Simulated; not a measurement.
**SiHCl (triplet): the correlation ladder at distance Cl1–H2 along a hydrogen transfer = 1.616 Å, 6-31G**

How much of the correlation energy of SiHCl (triplet) does each wave-function method recover here?

Program: an electronic-structure code, Gaussian basis. Level of theory: 6-31G, core rule «outside noble gas», up to 10 orbitals frozen. These are calculated values, not measurements.

To be run: UHF; CCSD(T) on ROHF; CCSD(T) on UHF; BCCD(T) on ROHF; CISD; CCSDT(Q) on ROHF; CCSDT(Q) on UHF; CCSDTQ on ROHF; CCSDTQ on UHF; CASSCF and MRCISD+Q, 4 electrons in 4 orbitals; CASSCF and NEVPT2, 4 electrons in 4 orbitals; CASSCF and MRCISD+Q, 12 electrons in 9 orbitals; CASSCF and MRCISD+Q(relaxed), 12 electrons in 9 orbitals; CASSCF and NEVPT2, 12 electrons in 9 orbitals; Full CI.

**1. What is computed**

The geometry derives from fragments relaxed apart (PBE0/def2-TZVP) and kept rigid, so it is no stationary point. A hydrogen atom is moved between rigid fragments.

3 atoms, charge 0, spin multiplicity 3.

Atoms are counted from 1 here; the program's logs count them from 0.

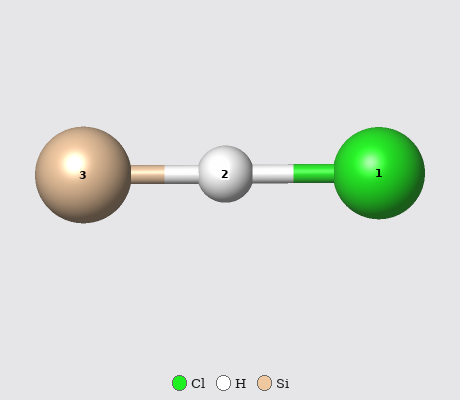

The geometry (chlorine green, hydrogen white, silicon light orange); atoms are numbered from 1 in the order of the file.

In the tables R marks a restricted open-shell determinant and U an unrestricted one; 'pair' is the active space of 4 electrons in 4 orbitals; 'valence' is the active space of 12 electrons in 9 orbitals; energies count from the table's Hartree-Fock row.

**2. UHF**

File in.yaml:

```yaml
crystal:
  periodic: [false, false, false]
  atoms:
    - {symbol: Cl, position_ang: [0.000000, 0.000000, -1.576000]}
    - {symbol: H, position_ang: [0.000000, 0.000000, 0.040000]}
    - {symbol: Si, position_ang: [0.000000, 0.000000, 1.536000]}
basis:
  gaussian: {orbitals: 6-31G}
magnetization: {spin_polarized: true, initial_magnetization: 2}
hamiltonian: {xc: hf}
output: {orbitals: {seedname: orbitals}}
```

Launch:

```
> dft run in.yaml --threads 1 --pin off --events-out ev --progress --plain --max-ram 3968MiB --backend cpu
```

The program printed:

```text
Functional definition: HF
  name "HF"
  cite "Fock, Z. Phys. 61, 126 (1930) doi:10.1007/BF01340294"
  parent pbe
  exchange = exact_x
  correlation = 0
312 factors; integrals over basis functions are off by at most 2.6e-4 eV
mean field evaluation 1: about -20375.4267 eV, gradient 9.9e0 eV
mean field evaluation 2: about -20375.4310 eV, gradient 9.9e0 eV
mean field evaluation 4: about -20376.5308 eV, gradient 1.4e0 eV
mean field evaluation 8: about -20376.6071 eV, gradient 5.1e-2 eV
mean field evaluation 16: about -20376.0899 eV, gradient 2.3e0 eV
mean field evaluation 32: about -20373.5970 eV, gradient 3.5e0 eV
mean field evaluation 64: about -20376.6012 eV, gradient 5.1e-2 eV
mean field -20376.60743346 eV, -748.8265114190 hartree, gradient 1.8e-5 eV, S^2 2.021658; 0 other end points of the search recorded, 0 dependent functions left out
reference -20376.60743346 eV, -748.8265114190 hartree; 17, 15 occupied and 11, 13 virtual orbitals, 312 factors
Total energy: -20376.60743346 eV, -748.8265114190 hartree
```

It took 0.33 s on 1 thread of AMD EPYC 7R13, shared host.

From the report: ⟨S²⟩ of the determinant 2.022 (pure triplet: 2.00).

**3. CCSD(T) on ROHF**

Edit in.yaml of step 2 so:

```diff
@@ -8,4 +8,3 @@
   gaussian: {orbitals: 6-31G}
-magnetization: {spin_polarized: true, initial_magnetization: 2}
-hamiltonian: {xc: hf}
-output: {orbitals: {seedname: orbitals}}
+magnetization: {spin_polarized: false, initial_magnetization: 2}
+correlation: {method: ccsd_t, electrons: outside_noble_gas}
```

Same command.

The program printed, cut to the lines that bear on the results:

```text
Functional definition: HF
  name "HF"
  cite "Fock, Z. Phys. 61, 126 (1930) doi:10.1007/BF01340294"
  parent pbe
[...]
312 factors; integrals over basis functions are off by at most 2.6e-4 eV
[...]
mean field -20376.46350390 eV, -748.8212221054 hartree, gradient 2.1e-6 eV, S^2 2.000000; 9 other end points of the search recorded, 0 dependent functions left out
[...]
determinant -20376.46350390 eV, -748.8212221054 hartree, with singles and doubles -20379.02151944 eV, -748.9152274425 hartree
determinant -20375.27335723 eV, -748.7774850218 hartree, with singles and doubles -20378.27714018 eV, -748.8878720092 hartree
determinant -20374.29994895 eV, -748.7417129274 hartree, with singles and doubles -20376.37901604 eV, -748.8181172336 hartree
determinant -20374.26292111 eV, -748.7403521792 hartree, with singles and doubles -20376.34169273 eV, -748.8167456274 hartree
determinant -20371.84388217 eV, -748.6514541381 hartree, with singles and doubles -20374.05354709 eV, -748.7326578260 hartree
10 core orbitals not correlated: weight in the atoms' cores, before any rotation towards them, 1.000 or more for the frozen orbitals, at most 0.000 for the correlated occupied ones
reference -20376.46350390 eV, -748.8212221054 hartree; 7, 5 occupied and 11, 13 virtual orbitals, 312 factors
second order -1.95876157 eV of doubles, -0.07667876 eV of singles
cycle   1  -2.55809674 eV  change   -8.1e-5 eV  update   1.4e-3
[...]
cycle   8  -2.55858338 eV  change    1.4e-5 eV  update   6.8e-6
perturbative correction -0.03866582 eV, -0.0014209425 hartree
Total energy: -20379.06075310 eV, -748.9166692528 hartree
```

Run time: 1.3 s. Hardware: 1 thread of AMD EPYC 7R13, shared host.

From the report: correlation -2.5972 eV; T1 0.021; largest double amplitude 0.07.

**4. CCSD(T) on UHF**

Edit in.yaml of step 3 so:

```diff
@@ -8,3 +8,3 @@
   gaussian: {orbitals: 6-31G}
-magnetization: {spin_polarized: false, initial_magnetization: 2}
+magnetization: {spin_polarized: true, initial_magnetization: 2}
 correlation: {method: ccsd_t, electrons: outside_noble_gas}
```

The command is unchanged.

The program printed, cut to the lines that bear on the results:

```text
Functional definition: HF
  name "HF"
  cite "Fock, Z. Phys. 61, 126 (1930) doi:10.1007/BF01340294"
  parent pbe
[...]
312 factors; integrals over basis functions are off by at most 2.6e-4 eV
[...]
mean field -20376.60743346 eV, -748.8265114190 hartree, gradient 2.1e-6 eV, S^2 2.021658; 7 other end points of the search recorded, 0 dependent functions left out
determinant -20376.60743346 eV, -748.8265114190 hartree, with singles and doubles -20379.02485095 eV, -748.9153498734 hartree
determinant -20375.86668148 eV, -748.7992892857 hartree, with singles and doubles -20378.23175748 eV, -748.8862042257 hartree
determinant -20373.10312822 eV, -748.6977305768 hartree, with singles and doubles -20375.32264842 eV, -748.7792964398 hartree
10 core orbitals not correlated: weight in the atoms' cores, before any rotation towards them, 1.000 or more for the frozen orbitals, at most 0.000 for the correlated occupied ones
reference -20376.60743346 eV, -748.8265114190 hartree; 7, 5 occupied and 11, 13 virtual orbitals, 312 factors
second order -1.85005803 eV of doubles, -0.00000000 eV of singles
cycle   1  -2.41743292 eV  change   -1.5e-5 eV  update   1.4e-3
[...]
cycle   9  -2.41788558 eV  change    1.4e-6 eV  update   3.3e-6
perturbative correction -0.03604222 eV, -0.0013245271 hartree
Total energy: -20379.06136125 eV, -748.9166916021 hartree
```

Wall time 2.3 s (1 thread of AMD EPYC 7R13, shared host).

From the report: ⟨S²⟩ of the determinant 2.022 (pure triplet: 2.00); correlation -2.4539 eV; T1 0.018; largest double amplitude 0.07.

**5. BCCD(T) on ROHF**

Edit in.yaml of step 4 so:

```diff
@@ -8,3 +8,3 @@
   gaussian: {orbitals: 6-31G}
-magnetization: {spin_polarized: true, initial_magnetization: 2}
-correlation: {method: ccsd_t, electrons: outside_noble_gas}
+magnetization: {spin_polarized: false, initial_magnetization: 2}
+correlation: {method: bccd_t, electrons: outside_noble_gas}
```

The command is unchanged.

The program printed, cut to the lines that bear on the results:

```text
Functional definition: HF
  name "HF"
  cite "Fock, Z. Phys. 61, 126 (1930) doi:10.1007/BF01340294"
  parent pbe
[...]
312 factors; integrals over basis functions are off by at most 2.6e-4 eV
[...]
mean field -20376.46350390 eV, -748.8212221054 hartree, gradient 2.1e-6 eV, S^2 2.000000; 9 other end points of the search recorded, 0 dependent functions left out
[...]
determinant -20376.46350390 eV, -748.8212221054 hartree, with singles and doubles -20379.02151944 eV, -748.9152274425 hartree
determinant -20375.27335723 eV, -748.7774850218 hartree, with singles and doubles -20378.27714018 eV, -748.8878720092 hartree
determinant -20374.29994895 eV, -748.7417129274 hartree, with singles and doubles -20376.37901604 eV, -748.8181172336 hartree
determinant -20374.26292111 eV, -748.7403521792 hartree, with singles and doubles -20376.34169273 eV, -748.8167456274 hartree
determinant -20371.84388217 eV, -748.6514541381 hartree, with singles and doubles -20374.05354709 eV, -748.7326578260 hartree
10 core orbitals not correlated: weight in the atoms' cores, before any rotation towards them, 1.000 or more for the frozen orbitals, at most 0.000 for the correlated occupied ones
reference -20376.46350390 eV, -748.8212221054 hartree; 7, 5 occupied and 11, 13 virtual orbitals, 312 factors
second order -1.95876157 eV of doubles, -0.07667876 eV of singles
cycle   1  -2.55703527 eV  change    9.8e-4 eV  update   5.6e-3
[...]
cycle   9  -2.55285797 eV  change    2.6e-6 eV  update   1.2e-5
perturbative correction -0.04450237 eV, -0.0016354320 hartree
Total energy: -20379.06086425 eV, -748.9166733375 hartree
```

It took 1.8 s on 1 thread of AMD EPYC 7R13, shared host.

From the report: correlation -2.5974 eV; largest double amplitude 0.07.

**6. CISD**

Edit in.yaml of step 5 so:

```diff
@@ -9,2 +9,2 @@
 magnetization: {spin_polarized: false, initial_magnetization: 2}
-correlation: {method: bccd_t, electrons: outside_noble_gas}
+correlation: {active_space: {ras: {orbitals: [5, 2, 11], electrons: 12, max_holes: 2, max_particles: 2}, fixed_orbitals: true}}
```

Same command.

The program printed:

```text
Functional definition: HF
  name "HF"
  cite "Fock, Z. Phys. 61, 126 (1930) doi:10.1007/BF01340294"
  parent pbe
  exchange = exact_x
  correlation = 0
312 factors; integrals over basis functions are off by at most 2.6e-4 eV
mean field evaluation 1: about -20375.1906 eV, gradient 1.3e1 eV
mean field evaluation 2: about -20375.1940 eV, gradient 1.3e1 eV
mean field evaluation 4: about -20376.4289 eV, gradient 1.0e0 eV
mean field evaluation 8: about -20376.4615 eV, gradient 1.7e-1 eV
mean field evaluation 16: about -20370.0163 eV, gradient 9.3e0 eV
mean field evaluation 32: about -20365.2326 eV, gradient 1.9e1 eV
mean field evaluation 64: about -20370.0163 eV, gradient 9.3e0 eV
mean field evaluation 96: about -20376.4615 eV, gradient 1.7e-1 eV
mean field -20376.46350390 eV, -748.8212221054 hartree, gradient 2.1e-6 eV, S^2 2.000000; 7 other end points of the search recorded, 0 dependent functions left out
reference -20376.46350390 eV, -748.8212221054 hartree; 17, 15 occupied and 11, 13 virtual orbitals, 312 factors
state -20378.90710270 eV, -748.9110227048 hartree
Total energy: -20378.90710270 eV, -748.9110227048 hartree
```

Wall time 1 s (1 thread of AMD EPYC 7R13, shared host).

From the report: 7,516 determinants.

**7. CCSDT(Q) on ROHF**

Edit in.yaml of step 6 so:

```diff
@@ -9,2 +9,2 @@
 magnetization: {spin_polarized: false, initial_magnetization: 2}
-correlation: {active_space: {ras: {orbitals: [5, 2, 11], electrons: 12, max_holes: 2, max_particles: 2}, fixed_orbitals: true}}
+correlation: {method: ccsdt_q, electrons: outside_noble_gas}
```

Launched as before.

The program printed, cut to the lines that bear on the results:

```text
Functional definition: HF
  name "HF"
  cite "Fock, Z. Phys. 61, 126 (1930) doi:10.1007/BF01340294"
  parent pbe
[...]
536 factors; integrals over basis functions are off by at most 9.2e-8 eV
[...]
mean field -20376.46365094 eV, -748.8212275090 hartree, gradient 2.2e-6 eV, S^2 2.000000; 9 other end points of the search recorded, 0 dependent functions left out
[...]
determinant -20376.46365094 eV, -748.8212275090 hartree, with singles and doubles -20379.02164627 eV, -748.9152321033 hartree
determinant -20375.27346466 eV, -748.7774889697 hartree, with singles and doubles -20378.27724405 eV, -748.8878758263 hartree
determinant -20374.30010205 eV, -748.7417185537 hartree, with singles and doubles -20376.37917101 eV, -748.8181229288 hartree
determinant -20374.26307439 eV, -748.7403578125 hartree, with singles and doubles -20376.34184842 eV, -748.8167513489 hartree
determinant -20371.84403914 eV, -748.6514599067 hartree, with singles and doubles -20374.05369093 eV, -748.7326631119 hartree
10 core orbitals not correlated: weight in the atoms' cores, before any rotation towards them, 1.000 or more for the frozen orbitals, at most 0.000 for the correlated occupied ones
reference -20376.46365094 eV, -748.8212275090 hartree; 7, 5 occupied and 11, 13 virtual orbitals, 536 factors
second order -1.95878559 eV of doubles, -0.07667759 eV of singles
cycle   1  -2.36013753 eV  change   -3.2e-1 eV  update   6.5e-2
[...]
cycle  22  -2.60971971 eV  change   -3.9e-7 eV  update   7.4e-7
perturbative correction -0.00219743 eV, -0.0000807540 hartree
Total energy: -20379.07556808 eV, -748.9172136935 hartree
```

Wall time 5.5 s (1 thread of AMD EPYC 7R13, shared host).

From the report: correlation -2.6119 eV; T1 0.021; largest double amplitude 0.07.

**8. CCSDT(Q) on UHF**

Edit in.yaml of step 7 so:

```diff
@@ -8,3 +8,3 @@
   gaussian: {orbitals: 6-31G}
-magnetization: {spin_polarized: false, initial_magnetization: 2}
+magnetization: {spin_polarized: true, initial_magnetization: 2}
 correlation: {method: ccsdt_q, electrons: outside_noble_gas}
```

The command is unchanged.

The program printed, cut to the lines that bear on the results:

```text
Functional definition: HF
  name "HF"
  cite "Fock, Z. Phys. 61, 126 (1930) doi:10.1007/BF01340294"
  parent pbe
[...]
536 factors; integrals over basis functions are off by at most 9.2e-8 eV
[...]
mean field -20376.60757696 eV, -748.8265166926 hartree, gradient 2.6e-6 eV, S^2 2.021658; 7 other end points of the search recorded, 0 dependent functions left out
determinant -20376.60757696 eV, -748.8265166926 hartree, with singles and doubles -20379.02497758 eV, -748.9153545267 hartree
determinant -20375.86682109 eV, -748.7992944166 hartree, with singles and doubles -20378.23185999 eV, -748.8862079930 hartree
determinant -20373.10327470 eV, -748.6977359598 hartree, with singles and doubles -20375.32278890 eV, -748.7793016022 hartree
10 core orbitals not correlated: weight in the atoms' cores, before any rotation towards them, 1.000 or more for the frozen orbitals, at most 0.000 for the correlated occupied ones
reference -20376.60757696 eV, -748.8265166926 hartree; 7, 5 occupied and 11, 13 virtual orbitals, 536 factors
second order -1.85008615 eV of doubles, -0.00000000 eV of singles
cycle   1  -2.19651460 eV  change   -3.5e-1 eV  update   6.5e-2
[...]
cycle  22  -2.46617785 eV  change   -4.5e-7 eV  update   8.2e-7
perturbative correction -0.00221486 eV, -0.0000813948 hartree
Total energy: -20379.07596968 eV, -748.9172284518 hartree
```

It took 6 s on 1 thread of AMD EPYC 7R13, shared host.

From the report: ⟨S²⟩ of the determinant 2.022 (pure triplet: 2.00); correlation -2.4684 eV; T1 0.019; largest double amplitude 0.07.

**9. CCSDTQ on ROHF**

Edit in.yaml of step 8 so:

```diff
@@ -8,3 +8,3 @@
   gaussian: {orbitals: 6-31G}
-magnetization: {spin_polarized: true, initial_magnetization: 2}
-correlation: {method: ccsdt_q, electrons: outside_noble_gas}
+magnetization: {spin_polarized: false, initial_magnetization: 2}
+correlation: {method: ccsdtq, electrons: outside_noble_gas}
```

Launch:

```
> dft run in.yaml --threads 2 --pin off --events-out ev --progress --plain --max-ram 23808MiB --backend cuda --devices 0, --max-vram 18GiB
```

The program printed, cut to the lines that bear on the results:

```text
Functional definition: HF
  name "HF"
  cite "Fock, Z. Phys. 61, 126 (1930) doi:10.1007/BF01340294"
  parent pbe
[...]
536 factors; integrals over basis functions are off by at most 9.2e-8 eV
[...]
mean field -20376.46365094 eV, -748.8212275090 hartree, gradient 2.2e-6 eV, S^2 2.000000; 9 other end points of the search recorded, 0 dependent functions left out
[...]
determinant -20376.46365094 eV, -748.8212275090 hartree, with singles and doubles -20379.02164615 eV, -748.9152320989 hartree
determinant -20375.27346466 eV, -748.7774889697 hartree, with singles and doubles -20378.27724571 eV, -748.8878758872 hartree
determinant -20374.30010205 eV, -748.7417185537 hartree, with singles and doubles -20376.37917160 eV, -748.8181229503 hartree
determinant -20374.26307439 eV, -748.7403578125 hartree, with singles and doubles -20376.34184872 eV, -748.8167513599 hartree
determinant -20371.84403914 eV, -748.6514599067 hartree, with singles and doubles -20374.05369137 eV, -748.7326631283 hartree
10 core orbitals not correlated: weight in the atoms' cores, before any rotation towards them, 1.000 or more for the frozen orbitals, at most 0.000 for the correlated occupied ones
reference -20376.46365094 eV, -748.8212275090 hartree; 7, 5 occupied and 11, 13 virtual orbitals, 536 factors
second order -1.95878559 eV of doubles, -0.07667759 eV of singles
cycle   1  -2.36013807 eV  change   -3.2e-1 eV  update   6.5e-2
[...]
cycle  24  -2.61220113 eV  change    1.1e-7 eV  update   1.2e-6
Total energy: -20379.07585207 eV, -748.9172241297 hartree
```

It took 27 s on 1 × H100 (card shared with other runs) with 2 threads of AMD EPYC 7R13, shared host; peak host memory 0.92 GiB.

From the report: correlation -2.6122 eV; T1 0.021; largest double amplitude 0.07.

**10. CCSDTQ on UHF**

Edit in.yaml of step 9 so:

```diff
@@ -8,3 +8,3 @@
   gaussian: {orbitals: 6-31G}
-magnetization: {spin_polarized: false, initial_magnetization: 2}
+magnetization: {spin_polarized: true, initial_magnetization: 2}
 correlation: {method: ccsdtq, electrons: outside_noble_gas}
```

Same command.

The program printed, cut to the lines that bear on the results:

```text
Functional definition: HF
  name "HF"
  cite "Fock, Z. Phys. 61, 126 (1930) doi:10.1007/BF01340294"
  parent pbe
[...]
536 factors; integrals over basis functions are off by at most 9.2e-8 eV
[...]
mean field -20376.60757696 eV, -748.8265166926 hartree, gradient 2.6e-6 eV, S^2 2.021658; 7 other end points of the search recorded, 0 dependent functions left out
determinant -20376.60757696 eV, -748.8265166926 hartree, with singles and doubles -20379.02497742 eV, -748.9153545209 hartree
determinant -20375.86682109 eV, -748.7992944166 hartree, with singles and doubles -20378.23185850 eV, -748.8862079381 hartree
determinant -20373.10327470 eV, -748.6977359598 hartree, with singles and doubles -20375.32278341 eV, -748.7793014006 hartree
10 core orbitals not correlated: weight in the atoms' cores, before any rotation towards them, 1.000 or more for the frozen orbitals, at most 0.000 for the correlated occupied ones
reference -20376.60757696 eV, -748.8265166926 hartree; 7, 5 occupied and 11, 13 virtual orbitals, 536 factors
second order -1.85008615 eV of doubles, -0.00000000 eV of singles
cycle   1  -2.19651512 eV  change   -3.5e-1 eV  update   6.5e-2
[...]
cycle  26  -2.46844000 eV  change   -5.5e-8 eV  update   8.5e-7
Total energy: -20379.07601696 eV, -748.9172301896 hartree
```

Run time: 28 s. Hardware: 1 × H100 (card shared with other runs) with 2 threads of AMD EPYC 7R13, shared host; peak host memory 0.92 GiB.

From the report: ⟨S²⟩ of the determinant 2.022 (pure triplet: 2.00); correlation -2.4684 eV; T1 0.019; largest double amplitude 0.07.

**11. CASSCF and MRCISD+Q, 4 electrons in 4 orbitals**

Edit in.yaml of step 10 so:

```diff
@@ -8,3 +8,3 @@
   gaussian: {orbitals: 6-31G}
-magnetization: {spin_polarized: true, initial_magnetization: 2}
-correlation: {method: ccsdtq, electrons: outside_noble_gas}
+magnetization: {spin_polarized: false, initial_magnetization: 2}
+correlation: {method: fic_mrcisd_q, electrons: outside_noble_gas, active_space: {window: {electrons: 4, orbitals: 4}}}
```

Launch:

```
> dft run in.yaml --threads 1 --pin off --events-out ev --progress --plain --max-ram 3968MiB --backend cpu
```

The program printed, cut to the lines that bear on the results:

```text
Functional definition: HF
  name "HF"
  cite "Fock, Z. Phys. 61, 126 (1930) doi:10.1007/BF01340294"
  parent pbe
[...]
312 factors; integrals over basis functions are off by at most 2.6e-4 eV
[...]
mean field -20376.46350390 eV, -748.8212221054 hartree, gradient 2.1e-6 eV, S^2 2.000000; 7 other end points of the search recorded, 0 dependent functions left out
reference -20376.46350390 eV, -748.8212221054 hartree; 17, 15 occupied and 11, 13 virtual orbitals, 312 factors
state -20376.93741764 eV, -748.8386381139 hartree
contracted CI cycle   1: correlation 0.00000000 eV, 0.0000000000 hartree, residual 9.54e0 eV
contracted CI cycle   2: correlation -1.86224919 eV, -0.0684363956 hartree, residual 2.01e0 eV
contracted CI cycle   3: correlation -1.98082516 eV, -0.0727939818 hartree, residual 6.08e-1 eV
[...]
contracted CI cycle   3: correlation -2.10354688 eV, -0.0773039219 hartree, residual 4.87e-1 eV
contracted CI cycle   4: correlation -2.11086294 eV, -0.0775727822 hartree, residual 1.72e-1 eV
contracted CI cycle   5: correlation -2.11219141 eV, -0.0776216027 hartree, residual 9.75e-2 eV
contracted CI cycle   6: correlation -2.11259150 eV, -0.0776363055 hartree, residual 4.82e-2 eV
contracted CI cycle   7: correlation -2.11268166 eV, -0.0776396191 hartree, residual 2.08e-2 eV
contracted CI cycle   8: correlation -2.11269580 eV, -0.0776401387 hartree, residual 7.36e-3 eV
contracted CI cycle   9: correlation -2.11269770 eV, -0.0776402083 hartree, residual 3.06e-3 eV
contracted CI cycle  10: correlation -2.11269802 eV, -0.0776402203 hartree, residual 1.24e-3 eV
state -20376.81274553 eV, -748.8340564984 hartree; corrected -20379.04163667 eV, -748.9159667372 hartree
state -20376.93741764 eV, -748.8386381139 hartree; corrected -20379.04871495 eV, -748.9162268590 hartree
Total energy: -20379.04871495 eV, -748.9162268590 hartree
```

Run time: 2.8 s. Hardware: 1 thread of AMD EPYC 7R13, shared host.

From the report: 18 determinants; active occupations 1.97, 1.00, 1.00, 0.03.

(Continued in part 2 of 2.)
